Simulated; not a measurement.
# NaWO3 (Pm-3m): a soft mode frozen in, part 2 of 2

Which phase does NaWO3 (Pm-3m) fall into along its unstable mode, and how much energy does it gain?

DFT PBEsol, scalar-relativistic, plane waves, PAW; PAW set soft_1.

So far, highest frequency on the path or at a solved wavevector (cm⁻¹): step 2 (response at finite wavevector) 894. Also lowest frequency on the path (cm⁻¹): step 2 -64.2.

The database entry behind the starting cell is an old determination (1949), so it need not match the best structure at ambient conditions.

**6. Relaxation from the frozen mode**

Starting from the lowest point found, all atoms and the cell are let go, so that strain and other modes of the same symmetry can join in.

input.yaml

```yaml
crystal:
  lattice:
    - [3.8754489688, 3.8754489688, 0.0]
    - [3.8754489688, 0.0, 3.8754489688]
    - [3.8754489688, 0.0, -3.8754489688]
  atoms:
    - { symbol: Na, position: [0.0, 0.0, 0.0] }
    - { symbol: Na, position: [0.0, 0.5, 0.5] }
    - { symbol: W, position: [0.5, 0.25, 0.75] }
    - { symbol: W, position: [0.5, 0.75, 0.25] }
    - { symbol: O, position: [0.5, 0.0103213848, 0.0103213848] }
    - { symbol: O, position: [0.5, 0.4896786152, 0.4896786152] }
    - { symbol: O, position: [0.5, -0.0103213848, 0.5103213848] }
    - { symbol: O, position: [0.5, 0.5103213848, -0.0103213848] }
    - { symbol: O, position: [0.0, 0.5, 0.0] }
    - { symbol: O, position: [0.0, 0.0, 0.5] }
kpoints:
  mp_grid: { grid: [12, 12, 12] }
hamiltonian:
  xc: pbesol
  pseudopotentials: { kind: paw, paw: { folder: soft_1 }, xc_functional: pbe }
scf:
  occupations: { method: methfessel_paxton, width: 0.2 }
output:
  forces: true
  stress: true
  eigenvalues: true
relax:
  adjacent_minimum: "off"
  f_tol: 0.002
  max_steps: 120
  cell: { stress_tol: 0.03 }
```

The run is started by

```bash
dft run input.yaml --threads 4 --pin off --max-ram 10240MiB --backend cpu --events-out ev --progress --plain --runs-dir out
```

Numbers of over 12 decimals in the logs are rounded to 6 here.

Output:

```text
[...]
Crystal: 10 atoms, lattice volume = 116.412 Å³
Basis set: ecut = 420 eV, 2229 PW (Γ), exchange–correlation on 80×80×80 points (8 copies of the dense FFT grid, shifted against one another)
Bands: 51, of which v1, the nominal top of the filled ones, is band 41 counted from 1 (40 counted from 0)
Symmetry: 16 space group operations
[...]
k-points: 163 of 1728
[...]
SCF iter   1: F=—  HF=-26841.107927 eV  |F-HF|=—  |Δ(HF+E_count)|=         —  Δρ=8.89e-2  dr2=8.28e0  ethr=3.10e-3  ⟨swp⟩=5.9  Hψ=29239  notcnv=0
[...]
SCF iter   9: F=-26838.473105 eV  HF=-26838.473105 eV  |F-HF|=4.06e-8  |Δ(HF+E_count)|=   5.17e-7  S|Δr|=    0.00e0  Δρ=6.69e-6  dr2=3.90e-8  ethr=1.22e-10  ⟨swp⟩=10.4  Hψ=38221  notcnv=0
SCF 1 converged in 9 iterations: F = -26838.473105 eV  dr2 = 3.90e-8
[...]
relax step   1: F+E_penalty+E_count = -26838.47310488 eV  Δ(F+E_penalty+E_count) = +0.000e0 eV  max|allowed force component| = 7.554e-4 eV/Å  Δτ_max = 0.0000 Å  P = -0.294 GPa  Ω = 116.412 Å³  (9 SCF iters, dr2 threshold 1.00e-7 eV, accepted)
Crystal: 10 atoms, lattice volume = 116.250 Å³
[...]
iter 1 solved again at ethr=7.92e-8 eV; its pass at ethr=3.10e-3 eV (dr2=6.49e-5 eV) is discarded
[...]
SCF iter   3: F=-26838.473698 eV  HF=-26838.473699 eV  |F-HF|=1.45e-7  |Δ(HF+E_count)|=   9.94e-6  S|Δr|=    0.00e0  Δρ=1.82e-5  dr2=2.82e-7  ethr=5.00e-10  ⟨swp⟩=4.8  Hψ=36454  notcnv=0
SCF 2 converged in 3 iterations: F = -26838.473698 eV  dr2 = 2.82e-7
relax step   2: F+E_penalty+E_count = -26838.47369848 eV  Δ(F+E_penalty+E_count) = -5.936e-4 eV  max|allowed force component| = 3.076e-3 eV/Å  Δτ_max = 0.0006 Å  P = +0.019 GPa  Ω = 116.250 Å³  energy of the carried Pulay correction = +3.911e-4 eV  (3 SCF iters, dr2 threshold 4.10e-7 eV, accepted)
Crystal: 10 atoms, lattice volume = 116.251 Å³
[...]
SCF iter   4: F=-26838.473708 eV  HF=-26838.473708 eV  |F-HF|=4.95e-9  |Δ(HF+E_count)|=   2.29e-8  S|Δr|=    0.00e0  Δρ=2.70e-6  dr2=6.00e-9  ethr=2.04e-11  ⟨swp⟩=2.8  Hψ=27905  notcnv=0
SCF 3 converged in 4 iterations: F = -26838.473708 eV  dr2 = 6.00e-9
relax step   3: F+E_penalty+E_count = -26838.47370802 eV  Δ(F+E_penalty+E_count) = -9.543e-6 eV  max|allowed force component| = 3.228e-3 eV/Å  Δτ_max = 0.0007 Å  P = +0.012 GPa  Ω = 116.251 Å³  energy of the carried Pulay correction = +3.866e-4 eV  (4 SCF iters, dr2 threshold 1.67e-8 eV, accepted)
[...]
relax step   4: F+E_penalty+E_count = -26838.47374389 eV  Δ(F+E_penalty+E_count) = -3.586e-5 eV  max|allowed force component| = 3.270e-3 eV/Å  Δτ_max = 0.0029 Å  P = -0.007 GPa  Ω = 116.250 Å³  energy of the carried Pulay correction = +3.902e-4 eV  (5 SCF iters, dr2 threshold 6.51e-10 eV, accepted)
[...]
relax step   5: F+E_penalty+E_count = -26838.47419204 eV  Δ(F+E_penalty+E_count) = -4.482e-4 eV  max|allowed force component| = 1.647e-3 eV/Å  Δτ_max = 0.0207 Å  P = +0.014 GPa  Ω = 116.150 Å³  energy of the carried Pulay correction = +6.309e-4 eV  (5 SCF iters, dr2 threshold 1.18e-8 eV, accepted)
[...]
relax step   6: F+E_penalty+E_count = -26838.47428498 eV  Δ(F+E_penalty+E_count) = -9.294e-5 eV  max|allowed force component| = 7.975e-4 eV/Å  Δτ_max = 0.0069 Å  P = -0.006 GPa  Ω = 116.126 Å³  energy of the carried Pulay correction = +6.888e-4 eV  (5 SCF iters, dr2 threshold 2.53e-9 eV, accepted)
[...]
relax step   7: F+E_penalty+E_count = -26838.47439032 eV  Δ(F+E_penalty+E_count) = -1.053e-4 eV  max|allowed force component| = 2.555e-4 eV/Å  Δτ_max = 0.0073 Å  P = -0.003 GPa  Ω = 116.087 Å³  energy of the carried Pulay correction = +7.844e-4 eV  (6 SCF iters, accepted)
[...]
SCF iter   5: F=-26838.473577 eV  HF=-26838.473577 eV  |F-HF|=1.46e-11  |Δ(HF+E_count)|=  4.73e-11  S|Δr|=    0.00e0  Δρ=6.82e-8  dr2=2.96e-12  ethr=1.00e-12  ⟨swp⟩=5.4  Hψ=28702  notcnv=0
SCF 8 converged in 5 iterations: F = -26838.473577 eV  dr2 = 2.96e-12
relax step   8: F+E_penalty+E_count = -26838.47357687 eV  Δ(F+E_penalty+E_count) = +8.135e-4 eV  max|allowed force component| = 2.486e-4 eV/Å  Δτ_max = 0.0000 Å  P = -0.015 GPa  Ω = 116.087 Å³  stress off target by 2.23e-2 GPa  SCF on the basis re-selected at this cell (its energy is not comparable with the rows above)  (5 SCF iters)
basis re-selected at this cell: Δ(F+E_penalty+E_count) = +8.135e-4 eV, ΔP = -0.013 GPa vs the last step (what re-selecting the basis moved, of the pressure what is left beyond the Pulay correction that the steps carried, after the strain that the cell walked since its last selection, with what the two solves' SCF thresholds leave and, on support functions, any second-order correction that the steps lacked; it is no m [...]
SCF converged after 5 iterations
[...]
Free energy (F): -26838.473577 eV
[...]
Internal energy: -26838.470455 eV  (E = F + TS)
E sigma→0 (E₀):  -26838.472796 eV
Entropy (-TS):   -0.003122 eV (-0.312 meV/atom)
Fermi energy:    11.044987 eV
[...]
--- Forces (eV/Å), atoms counted from 1 ---
  atom   1  Na     0.00000000     0.00000000     0.00000000
  atom   2  Na     0.00000000    -0.00000000    -0.00000000
  atom   3  W      0.00000000     0.00000000     0.00000000
  atom   4  W      0.00000000     0.00000000     0.00000000
  atom   5  O     -0.00024858     0.00000000    -0.00000000
  atom   6  O      0.00024858    -0.00000000     0.00000000
  atom   7  O      0.00000000    -0.00000000     0.00024858
  atom   8  O      0.00000000     0.00000000    -0.00024858
  atom   9  O      0.00000000     0.00000000    -0.00000000
  atom  10  O      0.00000000    -0.00000000     0.00000000
  max |Σ_I F_I| component: 1.08e-18 eV/Å
--- Stress (GPa, compression-positive) ---
       -0.022336      -0.000000       0.000000
       -0.000000      -0.001749      -0.000000
        0.000000      -0.000000      -0.022336
  P = ⅓ Tr σ = -0.0155 GPa (-0.155 kbar)
--- Band table (eV; the first three rows and the last of 163) ---
  k-point 0: bands = [... 37 lower, 8.0497, 8.0945, 8.0945, 9.5383, 9.5383, 9.5392, 13.2674, 13.7810, ... 6 higher]
  k-point 1: bands = [... 37 lower, 8.0216, 8.0616, 8.0726, 9.6696, 9.6939, 9.6980, 13.3748, 13.7746, ... 6 higher]
  k-point 2: bands = [... 37 lower, 7.9322, 7.9594, 8.0081, 9.9907, 10.0794, 10.0884, 13.6464, 13.6833, ... 6 higher]
  k-point 162: bands = [... 37 lower, 7.1903, 7.1903, 8.0395, 9.6211, 12.5497, 12.5497, 12.8110, 12.8110, ... 6 higher]
--- Relaxed structure (7 steps of the walk, 7 accepted, 1 SCFs on fresh bases) ---
  F+E_penalty+E_count = -26838.47357687 eV   max|allowed force component| = 2.486e-4 eV/Å   (the final SCF, on the basis selected at the relaxed cell)
  cell:  # Å, volume = 116.0868 Å³
    - [3.869623, 3.876284, 0]
    - [3.869623, 0, 3.869623]
    - [3.869623, 0, -3.869623]
  atoms:
    - { symbol: Na, position: [0, 0, 0] }
    - { symbol: Na, position: [0, 0.5, 0.5] }
    - { symbol: W, position: [0.500000, 0.25, 0.75] }
    - { symbol: W, position: [0.500000, 0.75, 0.25] }
    - { symbol: O, position: [0.500000, 0.015362, 0.015362] }
    - { symbol: O, position: [0.500000, 0.484638, 0.484638] }
    - { symbol: O, position: [0.500000, -0.015362, 0.515362] }
    - { symbol: O, position: [0.500000, 0.515362, -0.015362] }
    - { symbol: O, position: [0, 0.5, 0.0] }
    - { symbol: O, position: [0, 0.0, 0.5] }
```

Elapsed: 58 s, on 4 threads of Intel Xeon 6975P-C (Granite Rapids), shared host; peak memory 1 GiB; 3.8 min of CPU time.

Step by step:

```tsv
step	energy less that of the first step (eV)	largest force component (eV/Å)	pressure (GPa)	volume (Å³)
1	0.0000	0.0008	-0.29	116.41
2	-0.0006	0.0031	0.02	116.25
3	-0.0006	0.0032	0.01	116.25
4	-0.0006	0.0033	-0.01	116.25
5	-0.0011	0.0016	0.01	116.15
6	-0.0012	0.0008	-0.01	116.13
7	-0.0013	0.0003	0.00	116.09
8*	-0.0005	0.0002	-0.02	116.09
```

Relaxation steps marked * repeat the geometry before them on a plane-wave basis chosen anew for their cell, so energy and pressure can jump there.

The run keeps the 16 symmetry operations that it works with, so distortions that break them were not tested.

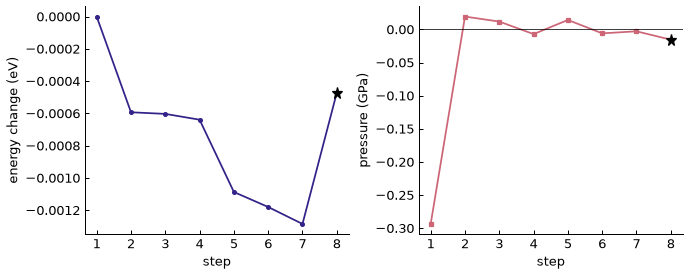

Energy and pressure along the relaxation. Stars mark steps on a basis chosen anew.

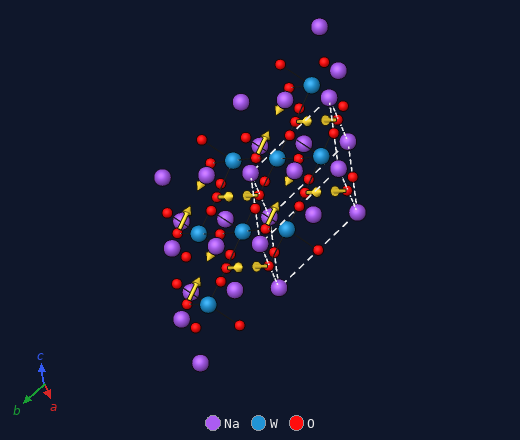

Displacements in the relaxation, exaggerated, measured against the changing cell; the longest in the cell stands for 0.04 Å. 1×2×2 cells are drawn. Some periodic images of atoms are drawn too.

```tsv
conventional cell, symmetrised	before	after	change
a (Å)	5.481	5.472	-0.2 %
b (Å)	5.481	5.472	-0.2 %
c (Å)	7.751	7.753	+0.0 %
volume (Å³/atom)	11.64	11.61	-0.3 %
```

The atoms that moved most (Å, as changes of fractional coordinates times the final cell):

```tsv
atom	dx	dy	dz	length
O8	0.000	0.000	0.039	0.039
O5	0.039	0.000	0.000	0.039
O7	0.000	0.000	-0.039	0.039
O6	-0.039	0.000	0.000	0.039
```

This step gave:

* pressure: -0.01547 GPa
* volume per atom: 11.61 Å³

The distorted start has space group I4/mcm; the relaxation ends in I4/mcm.

**7. The new phase in its own primitive cell**

The relaxed structure is symmetrised, reduced to its primitive cell and relaxed tightly, as its phonons need.

input.yaml, the sections that differ from step 6:

```yaml
crystal:
  lattice:
    - [-2.7362369162, 2.7362369162, 3.8762841081]
    - [2.7362369162, -2.7362369162, 3.8762841081]
    - [2.7362369162, 2.7362369162, -3.8762841081]
  atoms:
    - { symbol: Na, position: [0.75, 0.25, 0.5] }
    - { symbol: Na, position: [0.25, 0.75, 0.5] }
    - { symbol: W, position: [0.0, 0.0, 0.0] }
    - { symbol: W, position: [0.5, 0.5, 0.0] }
    - { symbol: O, position: [0.7346376452, 0.2346376452, 0.9692752903] }
    - { symbol: O, position: [0.2653623548, 0.7653623548, 0.0307247097] }
    - { symbol: O, position: [0.2346376452, 0.2653623548, 0.5] }
    - { symbol: O, position: [0.7653623548, 0.7346376452, 0.5] }
    - { symbol: O, position: [0.75, 0.75, 0.0] }
    - { symbol: O, position: [0.25, 0.25, 0.0] }
kpoints:
  mp_grid: { grid: [10, 10, 10] }
relax:
  adjacent_minimum: "off"
  f_tol: 0.001
  max_steps: 60
  cell: { stress_tol: 0.01 }
# hamiltonian, scf, output: as in step 6
```

Output:

```text
[...]
Crystal: 10 atoms, lattice volume = 116.087 Å³
Basis set: ecut = 420 eV, 2229 PW (Γ), exchange–correlation on 80×80×80 points (8 copies of the dense FFT grid, shifted against one another)
Bands: 51, of which v1, the nominal top of the filled ones, is band 41 counted from 1 (40 counted from 0)
Symmetry: 16 space group operations
[...]
k-points: 102 of 1000
[...]
- { symbol: Na, position: [0.250000, 0.75, 0.500000] }
    - { symbol: W, position: [0, 0, 0] }
    - { symbol: W, position: [0.5, 0.5, 0] }
    - { symbol: O, position: [0.734642, 0.234642, 0.969285] }
    - { symbol: O, position: [0.265358, 0.765358, 0.030715] }
    - { symbol: O, position: [0.234642, 0.265358, 0.5] }
    - { symbol: O, position: [0.765358, 0.734642, 0.5] }
    - { symbol: O, position: [0.75, 0.75, 0] }
    - { symbol: O, position: [0.25, 0.25, 0] }
[key lines of the parts left out:]
SCF converged after 5 iterations
Free energy (F): -26838.473978 eV
Fermi energy:    10.993122 eV
P = ⅓ Tr σ = 0.0007 GPa (0.007 kbar)
```

Elapsed: 13 s, on 4 threads; peak memory 0.82 GiB; 52 s of CPU time.

Little changed from the start: no atom moved by 0.005 Å and no cell edge by 0.1 %.

This step gave:

| Quantity | Value |
| --- | --- |
| pressure | 6.96e-4 GPa |

The largest force component left is 0.14 meV/Å and the pressure is 0.001 GPa, within the tolerances set. The cell now holds 11.61 Å³/atom.

**8. Modes of the new phase, k-mesh 10×10×10**

A relaxed structure may still be a saddle point, so its zone-centre modes are computed. No field response is asked, since the mesh shows no gap.

input.yaml, the sections that differ from step 7:

```yaml
crystal:
  lattice:
    - [-2.7361398585, 2.7361398585, 3.8762724794]
    - [2.7361398585, -2.7361398585, 3.8762724794]
    - [2.7361398585, 2.7361398585, -3.8762724794]
  atoms:
    - { symbol: Na, position: [0.75, 0.25, 0.5] }
    - { symbol: Na, position: [0.25, 0.75, 0.5] }
    - { symbol: W, position: [0.0, 0.0, 0.0] }
    - { symbol: W, position: [0.5, 0.5, 0.0] }
    - { symbol: O, position: [0.7346423795, 0.2346423795, 0.969284759] }
    - { symbol: O, position: [0.2653576205, 0.7653576205, 0.030715241] }
    - { symbol: O, position: [0.2346423795, 0.2653576205, 0.5] }
    - { symbol: O, position: [0.7653576205, 0.7346423795, 0.5] }
    - { symbol: O, position: [0.75, 0.75, 0.0] }
    - { symbol: O, position: [0.25, 0.25, 0.0] }
output:
  eigenvalues: true
phonons:
  method: dfpt
# kpoints, hamiltonian, scf: as in step 7
# relax: removed
```

Output:

```text
[...]
Crystal: 10 atoms, lattice volume = 116.078 Å³
Basis set: ecut = 420 eV, 2229 PW (Γ), exchange–correlation on 80×80×80 points (8 copies of the dense FFT grid, shifted against one another)
Bands: 51, of which v1, the nominal top of the filled ones, is band 41 counted from 1 (40 counted from 0)
Symmetry: 16 space group operations
k-points: 504 of 1000 (irreducible under 1 space group operation, time reversal used)
[...]
SCF iter   1: F=—  HF=-26841.116695 eV  |F-HF|=—  |Δ(HF+E_count)|=         —  Δρ=8.91e-2  dr2=8.30e0  ethr=3.10e-3  ⟨swp⟩=5.7  Hψ=90710  notcnv=0
[...]
SCF iter  13: F=-26838.473978 eV  HF=-26838.473978 eV  |F-HF|=7.28e-12  |Δ(HF+E_count)|=  7.28e-12  S|Δr|=    0.00e0  Δρ=3.75e-8  dr2=4.00e-12  ethr=1.00e-12  ⟨swp⟩=12.2  Hψ=121526  notcnv=0
SCF 1 converged in 13 iterations: F = -26838.473978 eV  dr2 = 4.00e-12
[...]
DFPT response loops at Γ: preconditioner auto → Kerker (q_TF=auto, 2.575 Å⁻¹) (partly filled bands, converged f_vac=0.038); β = 1.00, the filter's whole step (`scf.mixing.beta` (0.50) is not read by the response loops under this deck's `scf.mixing.preconditioner`; to damp them name `kerker` or `kerker_dos`, under which they read `scf.mixing.beta`, and type it under 1.00, their step now; both keys bind the ground state too); Broyden in place of MSR1
SCF converged after 13 iterations
[...]
Free energy (F): -26838.473978 eV
[...]
Internal energy: -26838.469897 eV  (E = F + TS)
E sigma→0 (E₀):  -26838.472958 eV
Entropy (-TS):   -0.004081 eV (-0.408 meV/atom)
Fermi energy:    10.993122 eV
[...]
--- Band table (eV; the first three rows and the last of 504) ---
  k-point 0: bands = [... 37 lower, 8.0499, 8.0949, 8.0949, 9.5396, 9.5396, 9.5403, 13.2685, 13.7829, ... 6 higher]
  k-point 1: bands = [... 37 lower, 7.9662, 8.0009, 8.1021, 9.5449, 9.9350, 9.9445, 13.4601, 13.7125, ... 6 higher]
  k-point 2: bands = [... 37 lower, 7.6841, 7.7018, 8.1040, 9.5597, 10.7827, 10.7990, 13.3452, 13.4185, ... 6 higher]
  k-point 503: bands = [... 37 lower, 7.1905, 7.1905, 8.0397, 9.6222, 12.5510, 12.5510, 12.8124, 12.8124, ... 6 higher]
--- Phonons (Γ-DFPT): 8 representative perturbations + reference, on 504 of 1000 k-points (Σ response iterations 31) ---
  k mesh reduced under 1 symmetry operation, with k and −k counted as one. Each operation leaves every solved perturbation unchanged. A smaller set is not used because it would not reduce the number of displacements times k-points to solve
  ASR residual: 1.700e-5 → 0.000e0 eV/Å²; symmetrization residual: 3.080e-6 eV/Å²
[...]
non-analytic LO–TO correction: not included (Born effective charges unavailable; polar crystals: no LO–TO splitting at Γ)
```

Run time: 8.3 min. Hardware: 4 threads; peak memory 7.1 GiB; 31 min of CPU time.

Numbers from this step:

| Item | Value |
| --- | --- |
| sum-rule residual before enforcement | 1.70e-5 eV/Å² |
| point group | 4/mmm |
| highest optical mode at the zone centre (no LO-TO term) | 891.4 cm⁻¹ |
| lowest optical zone-centre mode | -17.66 cm⁻¹ |

Patterns of degenerate modes are one choice out of their space. The modes at Γ (shares of kinetic energy by element, %) (negative means imaginary):

```tsv
mode	frequency (cm⁻¹)	symmetry	Na %	W %	O %
1	-17.7	Eg	0	0	100
2	-17.7	Eg	0	0	100
3	0.0	acoustic	9	72	19
4	0.0	acoustic	9	72	19
5	0.0	acoustic	9	72	19
6	69.9	A1g	0	0	100
7	115.5	Eu	91	6	3
8	115.5	Eu	91	6	3
9	120.3	A2u	91	6	3
10	129.4	Eg	99	0	1
11	129.4	Eg	99	0	1
12	132.4	B2g	100	0	0
13	267.9	Eu	0	99	1
14	267.9	Eu	0	99	1
15	268.7	A1u	0	100	0
16	333.5	Eu	0	0	100
17	333.5	Eu	0	0	100
18	333.6	B1u	0	0	100
19	365.8	A2u	0	20	80
20	366.3	Eu	0	20	79
21	366.3	Eu	0	20	79
22	442.6	B2g	0	0	100
23	442.8	Eg	0	0	100
24	442.8	Eg	0	0	100
25	672.8	Eu	0	2	98
26	672.8	Eu	0	2	98
27	675.4	A2u	0	2	98
28	760.8	B1g	0	0	100
29	764.2	A2g	0	0	100
30	891.4	A2g	0	0	100
```

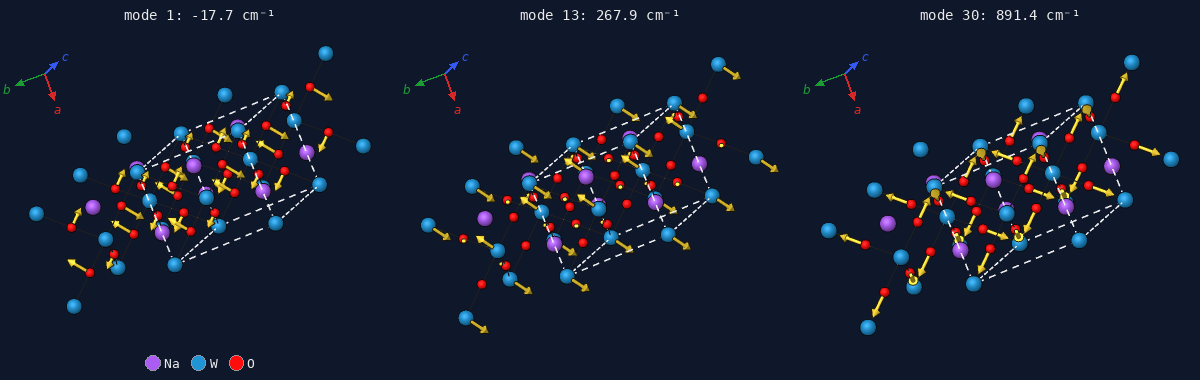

Displacement patterns of modes 1, 13 and 30 at Γ; arrows are exaggerated. Bonds to atoms that aren't drawn are left out. 1×2×2 cells are drawn. Some periodic images of atoms are drawn too.

Before it was imposed, the acoustic sum rule was missed by 1.7e-5 eV/Å². Small misses are needed for a sound result but don't prove that mesh and cutoff are converged. The lowest optical mode is imaginary, 17.7i cm⁻¹, so the energy falls along it.

**9. Results**

```yaml
unstable_mode_of_the_parent: q = (0, 0, 0), 36i cm⁻¹
depth_at_the_lowest_point_sampled: 0.054 meV/atom
largest_atomic_shift_at_that_point: 0.08 Å
space_group_reached_within_0p01_a: I4/mcm
energy_gained_over_the_parent_first_relaxation_on_the_mesh_of_the_frozen_mode: 0.102 meV/atom
volume_per_atom_phase_reached: 11.6 Å³
lowest_optical_zone_centre_mode_phase_reached: -17.7 cm⁻¹
highest_optical_mode_at_the_zone_centre_no_lo_to_term_phase_reached: 891 cm⁻¹
```

Along this mode the structure falls into I4/mcm, 0.102 meV/atom below the parent. At the parent's cell the well is 0.054 meV/atom deep on the steps tried, with its lowest point at a shift of 0.08 Å. Relaxing atoms and cell changes the gain by +0.05 meV/atom against the lowest step (energies at zero smearing). The new phase still has an imaginary mode at the zone centre of its cell, so it is a saddle point on the way to a lower structure. How so shallow a well moves with the k mesh was not tested. Each path keeps the symmetry of its pattern, so a lower phase may lie along a pattern not tried. The runs keep the cell of 10 atoms of a magnetic order that was tried, a multiple of the chemical cell, so that Γ here also holds zone-boundary modes of the chemical cell. Magnetic starts were tried first and their moments did not last, so the runs shown are non-magnetic; if the real compound is magnetic, its cell and modes can differ much. With no gap, or one that is small against the smearing, the frequencies hang on the k mesh and the smearing, most of all near Kohn anomalies. Spin-orbit coupling is left out, which can matter for the heavy elements here. The PAW files were made for PBE and serve the other functionals too. A phonon run warned that its eigensolver left some bands unconverged in a pass.

[Logs are printed without paths, hosts, clocks, repeated set-up lines and the standing remarks that a program may print on its own settings, such as how far it seeks lower states.]

[Hosts, paths, dates, database ids (printed as entryN), source tags and the programs' standing remarks are cut or masked in the printed files.]
